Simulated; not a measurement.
# Si3Ge2: one candidate of a structure search, part 2 of 4

Where does this trial cell of Si3Ge2 go when cell and atoms are let free?

DFT PBE, scalar-relativistic, plane waves, PAW. The steps go on from the part before.

## (3) A loose first relaxation

Contents of input.yaml:

```yaml
crystal:
  lattice:
    - [2.88030981, 0.0, 0.0]
    - [-1.44015491, 2.49442147, 0.0]
    - [0.0, 0.0, 23.42665987]
  atoms:
    - { symbol: Si, position: [0.33333333, 0.66666667, 0.15] }
    - { symbol: Si, position: [0.33333333, 0.66666667, 0.35] }
    - { symbol: Si, position: [0.33333333, 0.66666667, 0.75] }
    - { symbol: Si, position: [0.66666667, 0.33333333, 0.25] }
    - { symbol: Si, position: [0.66666667, 0.33333333, 0.65] }
    - { symbol: Si, position: [0.66666667, 0.33333333, 0.85] }
    - { symbol: Ge, position: [0.33333333, 0.66666667, 0.95] }
    - { symbol: Ge, position: [0.33333333, 0.66666667, 0.55] }
    - { symbol: Ge, position: [0.66666667, 0.33333333, 0.05] }
    - { symbol: Ge, position: [0.66666667, 0.33333333, 0.45] }
basis:
  ecutwfc: 420
kpoints:
  mp_grid: { grid: [6, 6, 1] }
hamiltonian:
  xc: pbe
scf:
  occupations: { method: gaussian, width: 0.1 }
  lower_state_search: "off"
output:
  forces: true
  stress: true
  eigenvalues: true
relax:
  adjacent_minimum: "off"
  f_tol: 0.04
  max_steps: 70
  cell: { stress_tol: 0.4 }
```

Launch:

```
dft run input.yaml --threads 1 --pin off --max-ram 2560MiB --backend cpu --events-out ev --progress --plain --runs-dir out
```

The log of the run:

```text
Warning: RAYON_NUM_THREADS=1 ignored (pool sized by the plan → 1); use --threads N
Engine: dft, x86_64-unknown-linux-gnu
Pseudopotentials: kind: paw
Pseudopotential: Si, paw, valence charge 4, recommended cutoff 420 eV (normal), Si.paw
Pseudopotential: Ge, paw, valence charge 14, recommended cutoff 420 eV (normal), Ge.paw
Functional definition: PBE
  parameter kappa = 0.804
  parameter beta = 0.06672455060314922
  exchange = pbe_x(kappa = kappa, mu = beta*pi^2/3)
  correlation = pbe_c(beta = beta)
Crystal: 10 atoms, lattice volume = 168.314 Å³
Basis set: ecut = 420 eV, 3307 PW (Γ), exchange–correlation on 40×40×320 points (8 copies of the dense FFT grid, shifted against one another)
Bands: 50, of which v1, the nominal top of the filled ones, is band 40 counted from 1 (39 counted from 0)
Symmetry: 24 space group operations
Space group: P63/mmc (ITA 194), of the structure as read, at distance tolerance 5.5e-5 Å
k-points: 7 of 36
Non-local potential: Si, projectors of the file, l = 0: 2, l = 1: 2, l = 2: 2
Non-local potential: Ge, projectors of the file, l = 0: 2, l = 1: 2, l = 2: 3, l = 3: 1
PAW form: soft (Blöchl's): semilocal exchange-correlation on the pseudo side does not see the compensation charge
PAW one-centre angular grid: Si, 110 points (default); XC on 64 Gauss nodes
PAW one-centre angular grid: Ge, 590 points (default); XC on 64 Gauss nodes
Initial density: superposition of atomic densities (neutral atoms: chi_scale 0, normalization atom), corrected by the library's trained network
Initial wavefunctions: pseudopotential atomic-orbital guess
Functional: x = pbe(κ = 0.804, μ = 0.2195149727645171), c = pbe(β = 0.06672455060314922)
SCF iter   1: F=—  HF=-20989.105492 eV  |F-HF|=—  |Δ(HF+E_count)|=         —  Δρ=4.28e-3  dr2=5.89e-1  ethr=1.77e-3  ⟨swp⟩=6.0  Hψ=1333  notcnv=0
preconditioner: auto → Kerker (q_TF=auto, 2.410 Å⁻¹)  [metal: Δε(μ)=0.061 eV  Ē_g=17.555 eV  σ=0.100 eV  W_gap=0.33  n_scr=16 (ndim 8)  ℏωp=25.6 eV  f_vac=0.000  D(μ)=12.13/eV (n_scr^D=140)]
SCF iter   2: F=—  HF=-20989.083638 eV  |F-HF|=—  |Δ(HF+E_count)|=   2.19e-2  Δρ=2.16e-3  dr2=1.46e-1  ethr=7.36e-4  ⟨swp⟩=1.0  Hψ=406  notcnv=0
SCF iter   3: F=—  HF=-20989.078343 eV  |F-HF|=—  |Δ(HF+E_count)|=   5.29e-3  Δρ=6.29e-4  dr2=6.05e-4  ethr=1.83e-4  ⟨swp⟩=1.4  Hψ=344  notcnv=0
SCF iter   4: F=—  HF=-20989.077931 eV  |F-HF|=—  |Δ(HF+E_count)|=   4.12e-4  Δρ=3.05e-4  dr2=3.09e-4  ethr=7.56e-7  ⟨swp⟩=2.0  Hψ=605  notcnv=0
SCF iter   5: F=—  HF=-20989.077902 eV  |F-HF|=—  |Δ(HF+E_count)|=   2.91e-5  Δρ=1.80e-4  dr2=1.21e-4  ethr=3.87e-7  ⟨swp⟩=1.0  Hψ=325  notcnv=0
SCF iter   6: F=—  HF=-20989.077883 eV  |F-HF|=—  |Δ(HF+E_count)|=   1.93e-5  Δρ=5.74e-5  dr2=1.06e-5  ethr=1.51e-7  ⟨swp⟩=2.9  Hψ=579  notcnv=0
SCF iter   7: F=—  HF=-20989.078025 eV  |F-HF|=—  |Δ(HF+E_count)|=   1.42e-4  Δρ=9.93e-6  dr2=3.85e-7  ethr=1.32e-8  ⟨swp⟩=2.0  Hψ=526  notcnv=0
SCF iter   8: F=-20989.078025 eV  HF=-20989.078025 eV  |F-HF|=7.86e-10  |Δ(HF+E_count)|=   6.76e-8  Δρ=1.01e-6  dr2=2.16e-9  ethr=1.25e-10  ⟨swp⟩=8.9  Hψ=1364  notcnv=0
SCF 1 converged in 8 iterations: F = -20989.078025 eV  dr2 = 2.16e-9
relax step   1: F+E_penalty+E_count = -20989.07802484 eV  Δ(F+E_penalty+E_count) = +0.000e0 eV  max|allowed force component| = 4.772e-1 eV/Å  Δτ_max = 0.0000 Å  P = -1.112 GPa  Ω = 168.314 Å³  (8 SCF iters, dr2 threshold 1.00e-7 eV, accepted)
Crystal: 10 atoms, lattice volume = 165.878 Å³
Basis set: ecut = 420 eV, 3207 PW (Γ), exchange–correlation on 40×40×320 points (8 copies of the dense FFT grid, shifted against one another)
Initial density: handed on by an earlier stage of this run
Initial wavefunctions: those handed on with the density
iter 1 solved again at ethr=5.03e-4 eV; its pass at ethr=3.10e-3 eV (dr2=4.02e-1 eV) is discarded
SCF iter   1: F=—  HF=-20989.807889 eV  |F-HF|=—  |Δ(HF+E_count)|=         —  Δρ=5.80e-3  dr2=4.11e-1  ethr=5.03e-4  ⟨swp⟩=1.3  Hψ=1819  notcnv=0
preconditioner: auto → none  [insulator: Δε(μ)=0.154 eV  Ē_g=17.538 eV  σ=0.100 eV  W_gap=0.71  n_scr=16 (ndim 8)  ℏωp=25.8 eV  f_vac=0.000  D(μ)=4.38/eV (n_scr^D=14)  ε∞_Penn≈3.2]
SCF iter   2: F=—  HF=-20989.792921 eV  |F-HF|=—  |Δ(HF+E_count)|=   1.50e-2  Δρ=3.34e-3  dr2=2.73e-1  ethr=5.03e-4  ⟨swp⟩=3.3  Hψ=513  notcnv=0
SCF iter   3: F=—  HF=-20989.775418 eV  |F-HF|=—  |Δ(HF+E_count)|=   1.75e-2  Δρ=1.78e-3  dr2=8.54e-3  ethr=3.41e-4  ⟨swp⟩=1.9  Hψ=383  notcnv=0  defer=1
SCF iter   4: F=—  HF=-20989.774306 eV  |F-HF|=—  |Δ(HF+E_count)|=   1.11e-3  Δρ=2.84e-4  dr2=2.85e-4  ethr=1.07e-5  ⟨swp⟩=1.9  Hψ=459  notcnv=0  defer=5
SCF iter   5: F=—  HF=-20989.774332 eV  |F-HF|=—  |Δ(HF+E_count)|=   2.63e-5  Δρ=1.02e-4  dr2=2.64e-5  ethr=3.57e-7  ⟨swp⟩=2.0  Hψ=416  notcnv=0  defer=5
SCF iter   6: F=—  HF=-20989.774331 eV  |F-HF|=—  |Δ(HF+E_count)|=   9.53e-7  Δρ=4.59e-5  dr2=2.96e-6  ethr=3.29e-8  ⟨swp⟩=2.0  Hψ=420  notcnv=0  defer=5
SCF iter   7: F=-20989.774332 eV  HF=-20989.774332 eV  |F-HF|=8.06e-8  |Δ(HF+E_count)|=   3.94e-7  Δρ=8.36e-6  dr2=1.69e-7  ethr=1.25e-9  ⟨swp⟩=9.3  Hψ=1534  notcnv=0
the search or the solves at the SCF's close seem to have found levels that the self-consistency loop had missed (the run counts 3). By its estimate they hold under 1e-12 electrons; where the run keeps them, the occupations were computed again with them
SCF 2 converged in 7 iterations: F = -20989.774332 eV  dr2 = 1.69e-7
relax step   2: F+E_penalty+E_count = -20989.77433180 eV  Δ(F+E_penalty+E_count) = -6.963e-1 eV  max|allowed force component| = 3.419e-1 eV/Å  Δτ_max = 0.0922 Å  P = -0.945 GPa  Ω = 165.878 Å³  energy of the carried Pulay correction = +4.839e-4 eV  (7 SCF iters, dr2 threshold 1.00e-6 eV, accepted)
Crystal: 10 atoms, lattice volume = 162.443 Å³
Basis set: ecut = 420 eV, 3145 PW (Γ), exchange–correlation on 40×40×320 points (8 copies of the dense FFT grid, shifted against one another)
iter 1 solved again at ethr=2.67e-3 eV; its pass at ethr=3.10e-3 eV (dr2=2.14e0 eV) is discarded
SCF iter   1: F=—  HF=-20989.975765 eV  |F-HF|=—  |Δ(HF+E_count)|=         —  Δρ=7.98e-3  dr2=2.22e0  ethr=2.67e-3  ⟨swp⟩=1.0  Hψ=1673  notcnv=0
preconditioner: auto → Kerker (q_TF=auto, 2.425 Å⁻¹)  [metal: Δε(μ)=0.060 eV  Ē_g=17.624 eV  σ=0.100 eV  W_gap=0.31  n_scr=16 (ndim 8)  ℏωp=26.1 eV  f_vac=0.000  D(μ)=7.68/eV (n_scr^D=86)]
SCF iter   2: F=—  HF=-20989.891495 eV  |F-HF|=—  |Δ(HF+E_count)|=   8.43e-2  Δρ=3.43e-3  dr2=3.27e-1  ethr=2.67e-3  ⟨swp⟩=1.0  Hψ=350  notcnv=0
SCF iter   3: F=—  HF=-20989.878124 eV  |F-HF|=—  |Δ(HF+E_count)|=   1.34e-2  Δρ=1.16e-3  dr2=1.44e-3  ethr=4.09e-4  ⟨swp⟩=3.0  Hψ=399  notcnv=0  defer=1
SCF iter   4: F=—  HF=-20989.877748 eV  |F-HF|=—  |Δ(HF+E_count)|=   3.76e-4  Δρ=5.43e-4  dr2=4.17e-4  ethr=1.80e-6  ⟨swp⟩=2.0  Hψ=601  notcnv=0
SCF iter   5: F=—  HF=-20989.877760 eV  |F-HF|=—  |Δ(HF+E_count)|=   1.28e-5  Δρ=1.78e-4  dr2=2.43e-4  ethr=5.21e-7  ⟨swp⟩=2.4  Hψ=602  notcnv=0
SCF iter   6: F=—  HF=-20989.877746 eV  |F-HF|=—  |Δ(HF+E_count)|=   1.41e-5  Δρ=4.32e-5  dr2=1.24e-5  ethr=3.03e-7  ⟨swp⟩=1.0  Hψ=341  notcnv=0
SCF iter   7: F=-20989.877746 eV  HF=-20989.877746 eV  |F-HF|=4.71e-8  |Δ(HF+E_count)|=   7.22e-7  Δρ=6.64e-6  dr2=9.15e-8  ethr=1.25e-9  ⟨swp⟩=6.3  Hψ=1545  notcnv=0
SCF 3 converged in 7 iterations: F = -20989.877746 eV  dr2 = 9.15e-8
relax step   3: F+E_penalty+E_count = -20989.87774555 eV  Δ(F+E_penalty+E_count) = -1.034e-1 eV  max|allowed force component| = 1.965e-1 eV/Å  Δτ_max = 0.0906 Å  P = +1.114 GPa  Ω = 162.443 Å³  energy of the carried Pulay correction = +1.179e-3 eV  (7 SCF iters, dr2 threshold 1.00e-6 eV, accepted)
[... 13 lines left out ...]
relax step   4: F+E_penalty+E_count = -20990.03558879 eV  Δ(F+E_penalty+E_count) = -1.578e-1 eV  max|allowed force component| = 2.395e-1 eV/Å  Δτ_max = 0.0982 Å  P = +1.163 GPa  Ω = 164.235 Å³  energy of the carried Pulay correction = +8.146e-4 eV  (8 SCF iters, dr2 threshold 1.00e-6 eV, accepted)
[... 12 lines left out ...]
relax step   5: F+E_penalty+E_count = -20989.93873890 eV  Δ(F+E_penalty+E_count) = +9.685e-2 eV  max|allowed force component| = 8.325e-1 eV/Å  Δτ_max = 0.1078 Å  P = +2.440 GPa  Ω = 165.990 Å³  energy of the carried Pulay correction = +4.616e-4 eV  (7 SCF iters, dr2 threshold 1.00e-6 eV, rejected (line search))
[... 14 lines left out ...]
relax step   6: F+E_penalty+E_count = -20990.10793681 eV  Δ(F+E_penalty+E_count) = -7.235e-2 eV  max|allowed force component| = 4.756e-2 eV/Å  Δτ_max = 0.0522 Å  P = -0.120 GPa  Ω = 167.870 Å³  energy of the carried Pulay correction = +8.773e-5 eV  (8 SCF iters, accepted)
[... 12 lines left out ...]
relax step   7: F+E_penalty+E_count = -20990.10943714 eV  Δ(F+E_penalty+E_count) = -1.500e-3 eV  max|allowed force component| = 5.508e-3 eV/Å  Δτ_max = 0.0116 Å  P = -0.057 GPa  Ω = 168.025 Å³  energy of the carried Pulay correction = +5.708e-5 eV  (6 SCF iters, dr2 threshold 4.72e-7 eV, accepted)
Basis set: ecut = 420 eV, 3205 PW (Γ), exchange–correlation on 40×40×300 points (8 copies of the dense FFT grid, shifted against one another)
Initial wavefunctions: pseudopotential atomic-orbital guess (no wavefunctions were taken with the density)
iter 1 solved again at ethr=1.06e-6 eV; its pass at ethr=3.10e-3 eV (dr2=8.45e-4 eV) is discarded
SCF iter   1: F=—  HF=-20990.105511 eV  |F-HF|=—  |Δ(HF+E_count)|=         —  Δρ=8.21e-4  dr2=2.46e-5  ethr=1.06e-6  ⟨swp⟩=2.6  Hψ=2092  notcnv=0
preconditioner: auto → none  [insulator: Δε(μ)=0.113 eV  Ē_g=17.551 eV  σ=0.100 eV  W_gap=0.56  n_scr=16 (ndim 8)  ℏωp=25.6 eV  f_vac=0.000  D(μ)=5.70/eV (n_scr^D=34)  ε∞_Penn≈3.1]
SCF iter   2: F=—  HF=-20990.109002 eV  |F-HF|=—  |Δ(HF+E_count)|=   3.49e-3  Δρ=4.10e-4  dr2=7.97e-6  ethr=3.08e-8  ⟨swp⟩=2.0  Hψ=412  notcnv=0
SCF iter   3: F=—  HF=-20990.110126 eV  |F-HF|=—  |Δ(HF+E_count)|=   1.12e-3  Δρ=6.38e-5  dr2=1.89e-5  ethr=9.96e-9  ⟨swp⟩=2.0  Hψ=407  notcnv=0  recentre
SCF iter   4: F=—  HF=-20990.110146 eV  |F-HF|=—  |Δ(HF+E_count)|=   1.98e-5  Δρ=4.49e-6  dr2=5.01e-8  ethr=9.96e-9  ⟨swp⟩=1.9  Hψ=388  notcnv=0
SCF iter   5: F=—  HF=-20990.110149 eV  |F-HF|=—  |Δ(HF+E_count)|=   3.38e-6  Δρ=9.44e-7  dr2=6.61e-9  ethr=6.27e-11  ⟨swp⟩=2.9  Hψ=593  notcnv=0
SCF iter   6: F=-20990.110149 eV  HF=-20990.110149 eV  |F-HF|=1.24e-10  |Δ(HF+E_count)|=   1.07e-9  Δρ=4.07e-7  dr2=1.32e-10  ethr=8.00e-12  ⟨swp⟩=5.0  Hψ=1120  notcnv=0
SCF 8 converged in 6 iterations: F = -20990.110149 eV  dr2 = 1.32e-10
relax step   8: F+E_penalty+E_count = -20990.11014927 eV  Δ(F+E_penalty+E_count) = -7.121e-4 eV  max|allowed force component| = 5.482e-3 eV/Å  Δτ_max = 0.0000 Å  P = -0.049 GPa  Ω = 168.025 Å³  stress off target by 7.50e-2 GPa  SCF on the basis re-selected at this cell (its energy is not comparable with the rows above)  (6 SCF iters)
basis re-selected at this cell: Δ(F+E_penalty+E_count) = -7.121e-4 eV, ΔP = +0.008 GPa vs the last step (what re-selecting the basis moved, of the pressure what is left beyond the Pulay correction that the steps carried, after the strain that the cell walked since its last selection, with what the two solves' SCF thresholds leave and, on support functions, any second-order correction that the steps lacked; it is no measure of the basis error at this ecutwfc). The dense FFT grid was sized anew with the basis: this SCF ran on 20×20×150 points, the steps before it on 20×20×160, so part of this shift can come from that change (see relax.cell in the input reference). This SCF's stress stands 7.50e-2 GPa from its target on what of the cell is left free (relax.cell.stress_tol is 4.00e-1 GPa) and its largest allowed force component is 5.48e-3 eV/Å (relax.f_tol is 4.00e-2 eV/Å): within both
SCF converged after 6 iterations
Free energy (F): -20990.110149 eV
Harris-Foulkes:  -20990.110149 eV  (|F-HF|=1.24e-10)
Internal energy: -20990.081680 eV  (E = F + TS)
E sigma→0 (E₀):  -20990.095914 eV
Entropy (-TS):   -0.028470 eV (-2.847 meV/atom)
Fermi energy:    10.362205 eV
--- Per-component energies (eV) ---
  E_band       = -380.515074
  E_kinetic    = 682.466783
  E_local      = -12864.651382  (includes V_loc(G=0)·N_el)
  E_nonlocal   = 1813.382229
  E_hartree    = 5883.440663
  E_xc         = -636.776382
  E_vxc        = -542.708058  (∫ρ·V_xc dr)
  E_paw        = -11137.581895  (= ΣΔE_a)
  E_vpaw       = -1235.887113  (= ΣTr[D̂ρ^β])
  E_aug_tail   = 0.001168  (compensation charges beyond the density's cutoff)
  E_ewald      = -4730.362863
  E_smearing   = -0.028470  (= −TS)
  E_closure    = -0.000000  (closes the sum)
  Σ components = -20990.110149   (vs F -20990.110149, Δ=0.00e0)
--- Forces (eV/Å), atoms counted from 1 ---
  atom   1  Si     0.00000000     0.00000000    -0.00158327
  atom   2  Si     0.00000000     0.00000000     0.00158327
  atom   3  Si     0.00000000    -0.00000000     0.00000000
  atom   4  Si    -0.00000000     0.00000000     0.00000000
  atom   5  Si    -0.00000000     0.00000000    -0.00158327
  atom   6  Si     0.00000000     0.00000000     0.00158327
  atom   7  Ge    -0.00000000     0.00000000    -0.00548150
  atom   8  Ge     0.00000000     0.00000000     0.00548150
  atom   9  Ge     0.00000000     0.00000000     0.00548150
  atom  10  Ge    -0.00000000    -0.00000000    -0.00548150
  max |Σ_I F_I| component: 2.59e-16 eV/Å
--- Stress (GPa, compression-positive) ---
       -0.035967       0.000000       0.000000
       -0.000000      -0.035967       0.000000
        0.000000       0.000000      -0.075001
  P = ⅓ Tr σ = -0.0490 GPa (-0.490 kbar)
--- Band table (eV; the first three rows and the last of 7) ---
  k-point 0: bands = ["-14.4608", "-14.4608", "-14.4582", "-14.4582", "-14.4582", "-14.4582", "-14.4565", "-14.4565", "-14.4565", "-14.4565", "-14.4549", "-14.4549", "-14.4001", "-14.4001", "-14.4001", "-14.4001", "-14.3884", "-14.3884", "-14.3884", "-14.3884", "-3.4149", "-3.3346", "-2.6290", "-2.1320", "-1.8359", "-0.9071", "-0.0989", "0.9639", "2.6050", "4.2635", "4.9516", "7.2709", "8.4725", "11.4799", "11.8205", "15.2771", "15.3419", "15.3419", "15.3520", "15.3520", "16.2336", "16.7158", "16.7158", "16.8269", "16.8269", "17.5208", "17.5208", "17.5510", "17.5510", "17.8129"]
  k-point 1: bands = ["-14.4684", "-14.4684", "-14.4637", "-14.4637", "-14.4433", "-14.4433", "-14.4371", "-14.4371", "-14.4354", "-14.4354", "-14.4339", "-14.4339", "-14.4114", "-14.4114", "-14.4042", "-14.4042", "-14.4005", "-14.4005", "-14.3899", "-14.3899", "-2.8088", "-2.7303", "-2.0140", "-1.5212", "-1.2248", "-0.3004", "0.5025", "1.5531", "3.2144", "4.8439", "5.5509", "7.8118", "9.0664", "11.1919", "11.2114", "11.9715", "12.1377", "12.5602", "12.9171", "13.5718", "13.6201", "13.6347", "14.1531", "14.6204", "15.0093", "15.1772", "15.5160", "15.7860", "16.0754", "16.0997"]
  k-point 2: bands = ["-14.4873", "-14.4873", "-14.4790", "-14.4790", "-14.4417", "-14.4417", "-14.4307", "-14.4307", "-14.4122", "-14.4122", "-14.4034", "-14.4034", "-14.3959", "-14.3959", "-14.3950", "-14.3950", "-14.3881", "-14.3881", "-14.3869", "-14.3869", "-1.0112", "-0.9394", "-0.1857", "0.2895", "0.5914", "1.4950", "2.2790", "3.2797", "4.9912", "6.0532", "6.2599", "6.6403", "7.2784", "7.3250", "7.6820", "8.4112", "9.0426", "9.2811", "9.9234", "10.7125", "10.7860", "12.0687", "12.0886", "12.2261", "13.3316", "13.3904", "13.6086", "13.9136", "13.9579", "14.3833"]
  k-point 6: bands = ["-14.4417", "-14.4417", "-14.4347", "-14.4347", "-14.4347", "-14.4347", "-14.4185", "-14.4185", "-14.4185", "-14.4185", "-14.4164", "-14.4164", "-14.4160", "-14.4160", "-14.4124", "-14.4124", "-14.3895", "-14.3895", "-14.3895", "-14.3895", "3.1707", "3.1707", "3.2763", "3.2763", "3.8052", "3.8052", "4.4833", "4.4833", "4.7106", "4.7106", "5.2127", "5.2491", "6.3452", "6.4107", "6.4107", "6.4993", "6.4993", "6.6730", "7.2399", "8.0929", "8.0929", "8.1094", "8.5934", "9.2871", "9.2871", "9.6702", "11.1273", "11.1536", "11.1536", "11.3092"]
--- Relaxed structure (7 steps of the walk, 6 accepted, 1 SCFs on fresh bases) ---
  F+E_penalty+E_count = -20990.11014927 eV   max|allowed force component| = 5.482e-3 eV/Å   (the final SCF, on the basis selected at the relaxed cell)
  cell:  # Å, volume = 168.0246 Å³
    - [2.9705339892528055, 2.9771771726722048e-9, 0.0]
    - [-1.4852669972047141, 2.5725578960094717, 0.0]
    - [0.0, 0.0, 21.98736855028945]
  atoms:
    - { symbol: Si, position: [0.33333333333333326, 0.6666666666666666, 0.1628219443653407] }
    - { symbol: Si, position: [0.33333333333333326, 0.6666666666666666, 0.3371780556346592] }
    - { symbol: Si, position: [0.33333333333333326, 0.6666666666666666, 0.7499999999999998] }
    - { symbol: Si, position: [0.6666666666666665, 0.3333333333333333, 0.24999999999999997] }
    - { symbol: Si, position: [0.6666666666666665, 0.3333333333333333, 0.6628219443653407] }
    - { symbol: Si, position: [0.6666666666666665, 0.3333333333333333, 0.8371780556346592] }
    - { symbol: Ge, position: [0.33333333333333326, 0.6666666666666666, 0.9377723170185869] }
    - { symbol: Ge, position: [0.33333333333333326, 0.6666666666666666, 0.5622276829814129] }
    - { symbol: Ge, position: [0.6666666666666665, 0.3333333333333333, 0.062227682981412874] }
    - { symbol: Ge, position: [0.6666666666666665, 0.3333333333333333, 0.437772317018587] }
```

It took 32 s on 1 thread of AMD EPYC 7R43 (Zen 3), shared host; peak memory 0.48 GiB.

The steps of the relaxation:

```
step  E - E(step 1) (eV/cell)  largest force component (eV/Å)  pressure (GPa)  volume (Å³)
   1                   0.0000                          0.4772           -1.11       168.31
   2                  -0.6963                          0.3419           -0.95       165.88
   3                  -0.7997                          0.1965            1.11       162.44
   4                  -0.9576                          0.2395            1.16       164.23
   5                  -0.8607                          0.8325            2.44       165.99
   6                  -1.0299                          0.0476           -0.12       167.87
   7                  -1.0314                          0.0055           -0.06       168.02
   8                  -1.0321                          0.0055           -0.05       168.02
```

Step 1 is the start. Step 8 repeats the geometry before it on a plane-wave basis chosen anew for that cell, so its energy need not be comparable with the rows above. Step 5 was tried and not accepted.

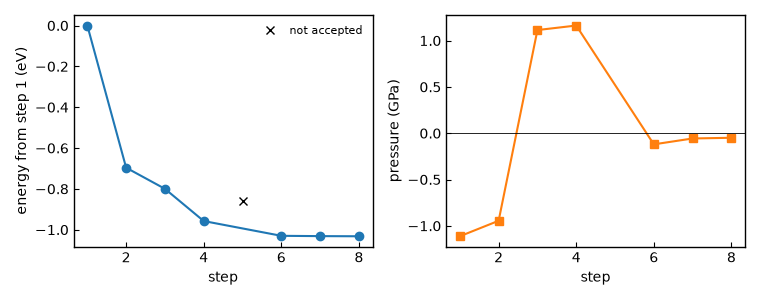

Energy and pressure along the relaxation.

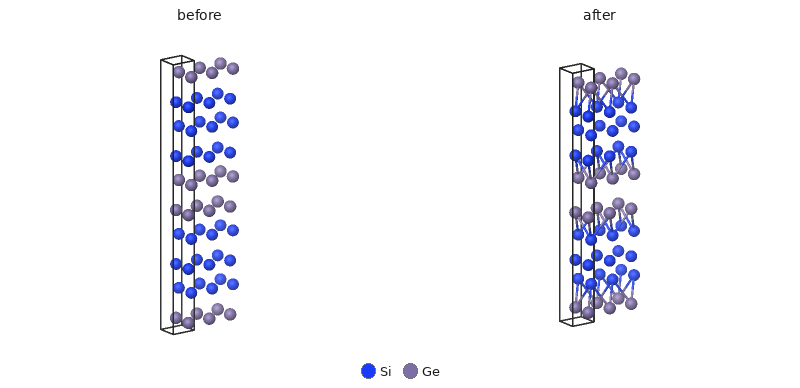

The structure before (left) and after (right) the relaxation, drawn at the same scale.

|  | before | after | change |
| --- | --- | --- | --- |
| a (Å) | 2.880 | 2.971 | +3.1 % |
| b (Å) | 2.880 | 2.971 | +3.1 % |
| c (Å) | 23.427 | 21.987 | -6.1 % |
| volume (Å³/atom) | 16.83 | 16.80 | -0.2 % |
| shortest distance (Å) | 2.873 | 2.572 | -10.5 % |
| space group (0.01 Å) | P6_3/mmc | P6_3/mmc | same |

The run keeps the 24 symmetry operations of the start, so it could not have lowered the symmetry.

(Part 2 of 4 ends here.)
